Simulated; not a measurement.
Input

```
crystal:
  lattice:
    - [2.697148173, 0.0, 0.0]
    - [-1.3485740865, 2.3357988356, 0.0]
    - [0.0, 0.0, 4.261318519]
  atoms:
    - { symbol: Os, position: [0.6666666667, 0.3333333333, 0.75] }
    - { symbol: Os, position: [0.3333333333, 0.6666666667, 0.25] }
hamiltonian:
  xc: { exchange: pbesol, correlation: pbesol, exx: { coeff: 0.25 } }
  pseudopotentials: { kind: paw }
kpoints:
  mp_grid: { grid: [6, 6, 3] }
scf:
  occupations: { method: fermi_dirac, width: 0.05 }
output:
  forces: true
  stress: true
  eigenvalues: true
  write_density: true
  write_potential: true
  elf: true
  volumetric_format: npy
```

Run with:

```sh
dft run input.yaml --threads 2 --pin off --max-ram 5632MiB --backend cpu --events-out ev --progress --plain --runs-dir out
```

Below, planes, directions and counts refer to the conventional cell (a = 2.70 Å, b = 2.70 Å, c = 4.26 Å, α = 90.00°, β = 90.00°, γ = 120.00°).

Space group P6₃/mmc; computed pressure about 6 GPa in this cell.

Computed with an electronic-structure code, Kohn-Sham DFT of a periodic cell, PBEsol0, built-in PAW.

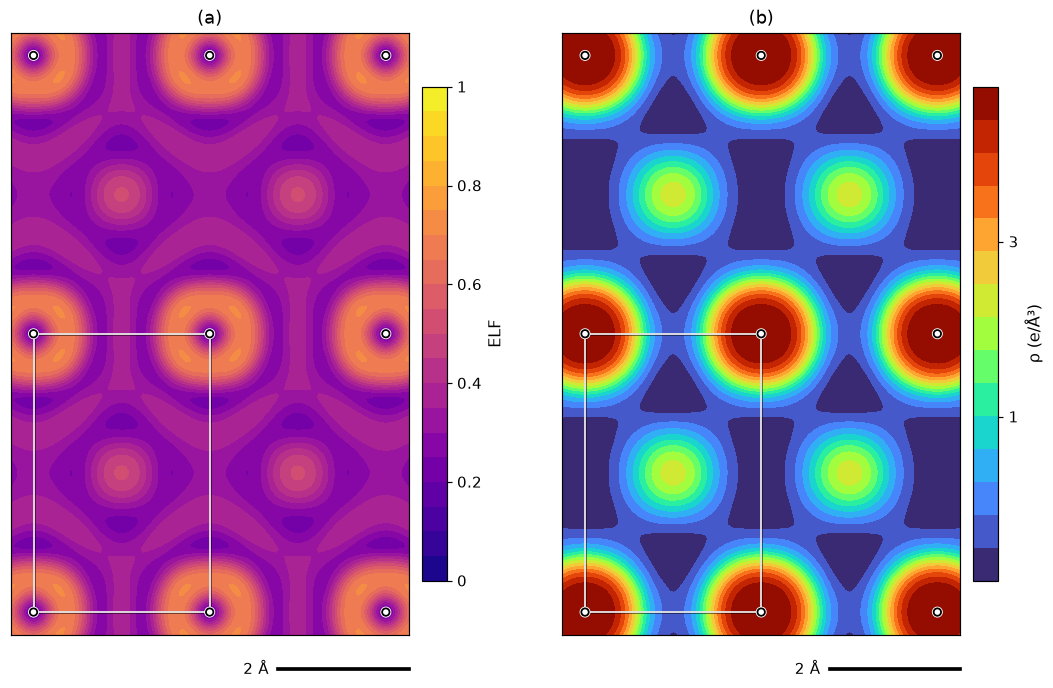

Os. (a) electron localisation function; (b) valence charge density (pseudo) on the (100) plane of the conventional cell. Circles mark the nuclei in the plane (Os).

In a PAW calculation such maps are meaningful between the atoms, not at the nuclei.

### What do the fields say about this system?

- The section cuts through Os sites.
- Atoms just off the plane (Os, 0.8 Å away) can leave unmarked features too.
- Os–Os (2.70 Å): ρ is about 0.47 e/Å³ halfway; the ELF is about 0.40 at the midpoint.
- Between the atoms the lowest density in this plane is 0.36 e/Å³.
- The features right at Os lie inside the PAW spheres, where the map follows smoothed inner orbitals and isn't to be read closely.

### Does the calculation make it a metal, or give it a gap?

It is metallic or semimetallic at this level of theory: no gap opens.

Time and hardware: the PBEsol0 single point behind this (2 atoms in its input) took 29 s of wall time on 2 threads of Intel Xeon at 2.5 GHz (Skylake/Cascade Lake), with a peak memory of 0.6 GiB. The host was shared, and the program was a development build.
